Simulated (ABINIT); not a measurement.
# CuCl (R3m): G0W0 with ABINIT, start to end

Wanted: ground state, empty states, screening and self-energy for CuCl (R3m).

Calculated with ABINIT 10.8.3; LDA and many-body steps on it, plane waves.

In doubt: a PseudoDojo file used here is known to give poor structures and forces, which bears on pressures, cells, forces and phonons.

**1. The starting structure**

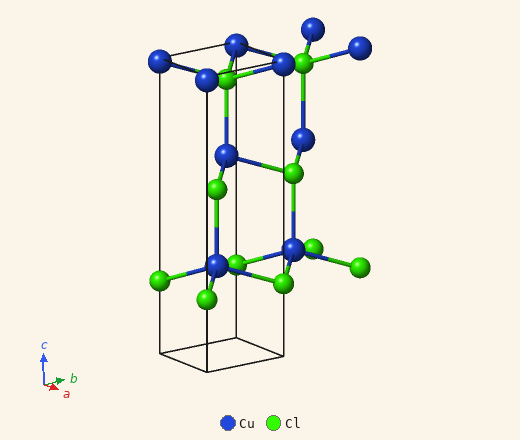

Start, viewed slightly off an axis; copper blue, chlorine green. 1×2×1 cells are drawn. This picture shows the conventional cell, with its axes. Bonds to atoms that aren't drawn are left out. Some periodic images of atoms are drawn too.

Structure file:

```cif
data_structure
_symmetry_space_group_name_H-M 'P 1'
_symmetry_Int_Tables_number 1
_cell_length_a 3.7837
_cell_length_b 3.7837
_cell_length_c 3.7837
_cell_angle_alpha 60.886
_cell_angle_beta 60.886
_cell_angle_gamma 60.886
_cell_volume 39.07
loop_
_atom_site_label
_atom_site_type_symbol
_atom_site_fract_x
_atom_site_fract_y
_atom_site_fract_z
_atom_site_occupancy
Cu1 Cu 0.98729 0.98729 0.98729 1
Cl2 Cl 0.24571 0.24571 0.24571 1
```

The cell and positions are those that the Materials Project relaxed with its own functionals (PBE, PBE+U or r2SCAN), kept fixed. This is not the form that CuCl usually takes at ambient conditions.

**2. Ground state**

This step: ABINIT 10.8.3; DFT, LDA, plane waves, norm-conserving pseudopotentials.

The ground-state density comes first.

run.abi reads:

```
acell 3*1.0 Angstrom
rprim 
  1.917158992637 1.106872260478 3.068559507900
  -1.917158992637 1.106872260478 3.068559507900
  -0.000000000000 -2.213744520957 3.068559507900
ntypat 2
znucl 29 17
natom 2
typat 1 2
xred 
  0.987294000000 0.987294000000 0.987294000000
  0.245706000000 0.245706000000 0.245706000000
pp_dirpath "pseudos"
pseudos "Cu.upf, Cl.upf"
ecut 38
ngkpt 6 6 6
nshiftk 1
shiftk 0 0 0
kptopt 1
chksymbreak 0
nband 18
occopt 1
tolvrs 1e-10
nstep 60
prtwf 0
optforces 0
optstress 0
indata_prefix "in"
outdata_prefix "out"
tmpdata_prefix "tmp"
```

Command:

```bash
> OMP_NUM_THREADS=1 mpirun -n 8 abinit run.abi > log
```

Numbers of over 12 decimals in the logs are rounded to 6 here.

The program printed:

```text
.Version 10.8.3 of ABINIT. v10.8.2 released Aug 2026.

 Symmetries : space group R3 m (#160); Bravais hR (rhombohedral)
================================================================================
 Values of the parameters that define the memory need of the present run
     intxc =       0    ionmov =       0      iscf =       7    lmnmax =       6
     lnmax =       6     mgfft =      40  mpssoang =       3    mqgrid =    3001
     natom =       2  nloc_mem =       1    nspden =       1   nspinor =       1
    nsppol =       1      nsym =       6    n1xccc =    2501    ntypat =       2
    occopt =       1   xclevel =       1
-    mband =          18        mffmem =           1         mkmem =           4
       mpw =        2966          nfft =       64000          nkpt =          32
================================================================================
  Rough estimation (10% accuracy) of disk space for files :
================================================================================

--------------------------------------------------------------------------------
------------- Echo of variables that govern the present computation ------------
--------------------------------------------------------------------------------
 -outvars: echo values of preprocessed input variables --------
            acell      1.8897261259E+00  1.8897261259E+00  1.8897261259E+00 Bohr

      chksymbreak           0
             ecut      3.80000000E+01 Hartree
-          fftalg         312

              ixc       -1012
              kpt      0.00000000E+00  0.00000000E+00  0.00000000E+00
                       1.66666667E-01  0.00000000E+00  0.00000000E+00
                       3.33333333E-01  0.00000000E+00  0.00000000E+00
                       5.00000000E-01  0.00000000E+00  0.00000000E+00
                       1.66666667E-01  1.66666667E-01  0.00000000E+00
                       3.33333333E-01  1.66666667E-01  0.00000000E+00
                       5.00000000E-01  1.66666667E-01  0.00000000E+00
                      -3.33333333E-01  1.66666667E-01  0.00000000E+00
                      -1.66666667E-01  1.66666667E-01  0.00000000E+00
   [... 21 further rows ...]
                      -3.33333333E-01  5.00000000E-01  3.33333333E-01
                       5.00000000E-01  5.00000000E-01  5.00000000E-01
         kptrlatt        6    0    0      0    6    0      0    0    6
          kptrlen      4.29014447E+01
P           mkmem           4
            natom           2
            nband          18
            ngfft          40      40      40
             nkpt          32
            nstep          60
             nsym           6
           ntypat           2
              occ      2.000000  2.000000  2.000000  2.000000  2.000000  2.000000
                       2.000000  2.000000  2.000000  2.000000  2.000000  2.000000
                       2.000000  0.000000  0.000000  0.000000  0.000000  0.000000
        optforces           0
        optstress           0
            prtwf           0
            rprim      1.9171589926E+00  1.1068722605E+00  3.0685595079E+00
[...]
spgroup         160

           tolvrs      1.00000000E-10

             xred      9.8729400000E-01  9.8729400000E-01  9.8729400000E-01
[...]
znucl       29.00000   17.00000

================================================================================

 chkinp: Checking input parameters for consistency.

================================================================================
== DATASET  1 ==================================================================
-   mpi_nproc: 8, omp_nthreads: 1 (-1 if OMP is not activated)

--- !DatasetInfo
iteration_state: {dtset: 1, }
dimensions: {natom: 2, nkpt: 32, mband: 18, nsppol: 1, nspinor: 1, nspden: 1, mpw: 2966, }
cutoff_energies: {ecut:  38.0, pawecutdg:  -1.0, }
electrons: {nelect:   2.60000000E+01, charge:   0.00000000E+00, occopt:   1.00000000E+00, tsmear:   1.00000000E-02, }

 Real(R)+Recip(G) space primitive vectors, cartesian coordinates (Bohr,Bohr^-1):
 R(1)=  3.6229054  2.0916854  5.7987371  G(1)=  0.1380108  0.0796806  0.0574838
 R(2)= -3.6229054  2.0916854  5.7987371  G(2)= -0.1380108  0.0796806  0.0574838
 R(3)=  0.0000000 -4.1833709  5.7987371  G(3)=  0.0000000 -0.1593611  0.0574838
 Unit cell volume ucvol=  2.6365623E+02 bohr^3
 Angles (23,13,12)=  6.08862747E+01  6.08862747E+01  6.08862747E+01 degrees

 getcut: wavevector=  0.0000  0.0000  0.0000  ngfft=  40  40  40
         ecut(hartree)=     38.000   => boxcut(ratio)=   2.01632

--- Pseudopotential description ------------------------------------------------
- Cu Generated using ONCVPSP code by D. R. Hamann
- 29.00000  19.00000  180309                  znucl, zion, pspdat
12 -1012 2 -1 1456                            pspcod,pspxc,lmax,lloc,mmax
     nproj     2     2     2
  pspatm : epsatm=   21.75811831
         --- l  ekb(1:nproj) -->
[...]
pspatm: atomic psp has been read  and splines computed

- Cl Generated using ONCVPSP code by D. R. Hamann
- 17.00000   7.00000  180309                  znucl, zion, pspdat
12 -1012 2 -1 1016                            pspcod,pspxc,lmax,lloc,mmax
     nproj     2     2     2
  pspatm : epsatm=    8.88507506
         --- l  ekb(1:nproj) -->
[...]
2   -2.920207   -0.831515
 pspatm: atomic psp has been read  and splines computed

   7.96723027E+02                                ecore*ucvol(ha*bohr**3)
--------------------------------------------------------------------------------

_setup2: Arith. and geom. avg. npw (full set) are    2950.894    2950.874

================================================================================

--- !BeginCycle
iteration_state: {dtset: 1, }
solver: {iscf: 7, nstep: 60, nline: 4, wfoptalg: 0, }
tolerances: {tolvrs: 1.00E-10, }

     iter   Etot(hartree)      deltaE(h)  residm     vres2
 ETOT  1  -203.92785737148    -2.039E+02 3.333E-01 4.304E+03
 ETOT  2  -203.97204283237    -4.419E-02 1.737E-01 9.704E+03
 ETOT  3  -205.62172574229    -1.650E+00 3.271E-02 1.418E+03
 ETOT  4  -205.77194226635    -1.502E-01 2.146E-03 5.896E+02
 ETOT  5  -205.84497947862    -7.304E-02 2.795E-02 1.982E+02
 ETOT  6  -205.87732576075    -3.235E-02 3.400E-03 3.547E+01
 ETOT  7  -205.88338754746    -6.062E-03 5.662E-04 4.808E+00
 ETOT  8  -205.88437625332    -9.887E-04 2.646E-04 1.539E-01
 ETOT  9  -205.88440736908    -3.112E-05 2.626E-04 2.016E-02
 ETOT 10  -205.88441191621    -4.547E-06 1.038E-04 1.438E-04
 ETOT 11  -205.88441195408    -3.788E-08 9.689E-05 9.519E-06
 ETOT 12  -205.88441195652    -2.431E-09 4.324E-05 1.639E-07
 ETOT 13  -205.88441195655    -3.197E-11 3.551E-05 5.238E-09
 ETOT 14  -205.88441195655    -3.610E-12 1.812E-05 2.937E-11

 At SCF step   14       vres2   =  2.94E-11 < tolvrs=  1.00E-10 =>converged.

--- !ResultsGS
iteration_state: {dtset: 1, }
comment   : Summary of ground state results
lattice_vectors:
- [  3.6229054,   2.0916854,   5.7987371, ]
- [ -3.6229054,   2.0916854,   5.7987371, ]
- [ -0.0000000,  -4.1833709,   5.7987371, ]
lattice_lengths: [   7.15024,    7.15024,    7.15024, ]
lattice_angles: [ 60.886,  60.886,  60.886, ] # degrees, (23, 13, 12)
lattice_volume:   2.6365623E+02
convergence: {deltae: -3.610E-12, res2:  2.937E-11, residm:  1.812E-05, diffor:  0.000E+00, }
etotal    :  -2.05884412E+02
entropy   :   0.00000000E+00
fermie    :   1.54294507E-01
cartesian_stress_tensor: null
pressure_GPa: null
xred      :
- [  9.8729E-01,   9.8729E-01,   9.8729E-01, Cu]
- [  2.4571E-01,   2.4571E-01,   2.4571E-01, Cl]
cartesian_forces: null
force_length_stats: {min: null, max: null, mean: null, }

 Integrated electronic density in atomic spheres:
 ------------------------------------------------
 Atom  Sphere_radius  Integrated_density
    1        2.00000         17.37448944
    2        2.00000          5.05684535
================================================================================

 ----iterations are completed or convergence reached----

 Mean square residual over all n,k,spin=   62.478E-09; max=  18.124E-06
 reduced coordinates (array xred) for    2 atoms
       0.987294000000      0.987294000000      0.987294000000
       0.245706000000      0.245706000000      0.245706000000
 rms dE/dt=  0.0000E+00; max dE/dt=  0.0000E+00; dE/dt below (all hartree)
    1       0.000000000000      0.000000000000      0.000000000000
    2       0.000000000000      0.000000000000      0.000000000000

 cartesian coordinates (angstrom) at end:
    1      0.000000    -9.9e-13     9.088711
    2      0.000000    -2.5e-13     2.261890
 length scales=  1.889726125908  1.889726125908  1.889726125908 bohr
              =  1.000000000000  1.000000000000  1.000000000000 angstroms
 prteigrs : about to open file out_EIG
 Fermi (or HOMO) energy (hartree) =   0.15429   Average Vxc (hartree)=  -0.37769
 Eigenvalues (hartree) for nkpt=  32  k points:
 kpt#   1, nband= 18, wtk=  0.00463, kpt=  0.0000  0.0000  0.0000 (reduced coord)
  -3.90346   -2.35487   -2.35487   -2.35434   -0.46803   -0.03010   -0.03010   -0.02095
   0.09479    0.09479    0.14990    0.15429    0.15429    0.16882    0.39183    0.39183
   0.40356    0.57511
 prteigrs : prtvol=0 or 1, do not print more k-points.

--- !EnergyTerms
iteration_state     : {dtset: 1, }
comment             : Components of total free energy in Hartree
kinetic             :  9.29719712615024E+01
hartree             :  8.44595412934856E+01
xc                  : -2.75326381682369E+01
Ewald energy        : -1.02829593756506E+02
psp_core            :  3.02182515894417E+00
local_psp           : -2.24350180242072E+02
non_local_psp       : -3.16253375036682E+01
total_energy        : -2.05884411956551E+02
total_energy_eV     : -5.60240025577639E+03
band_energy         : -2.20313119447945E+01

== END DATASET(S) ==============================================================
================================================================================

 -outvars: echo values of variables after computation  --------
           etotal     -2.0588441196E+02
            nband          18
             nkpt          32
          spgroup         160
 [... the other variables as echoed above ...]

 Calculation completed.
```

It took 13 s on 8 MPI ranks of Arm Neoverse V1, shared host; peak memory 0.56 GiB; 1.7 min of CPU time.

Numbers from this step:

```
total energy               : -5602.4003 eV
gap                        : 0.3954 eV
k of the valence top       : 0, 0, 0
k of the conduction bottom : 0, 0, 0
least direct gap           : 0.3954 eV
```

The gap is direct, at Γ.

[end of part 1 of 3]

[Paths, hosts, dates, memory and timing lines, banners, echoed tables and standing remarks are left out of the program output.]

[Logs are printed without paths, hosts, clocks, repeated set-up lines and the standing remarks that a program may print on its own settings, such as how far it seeks lower states.]

[Runs of the session that timed out or met a known fault of the program may be left out.]

[Hosts, paths, dates, database ids (printed as entryN), source tags and the programs' standing remarks are cut or masked in the printed files.]

[G0W0 gaps are taken among the corrected bands and points alone; a level outside them can change the order at an edge.]

[Where the unnamed code stands beside ABINIT at settings called matched, ABINIT's density can come from a denser mesh and the files from another edition; pairs whose starting gaps differed by over 0.03 eV were left out, so agreement reads better than it is.]
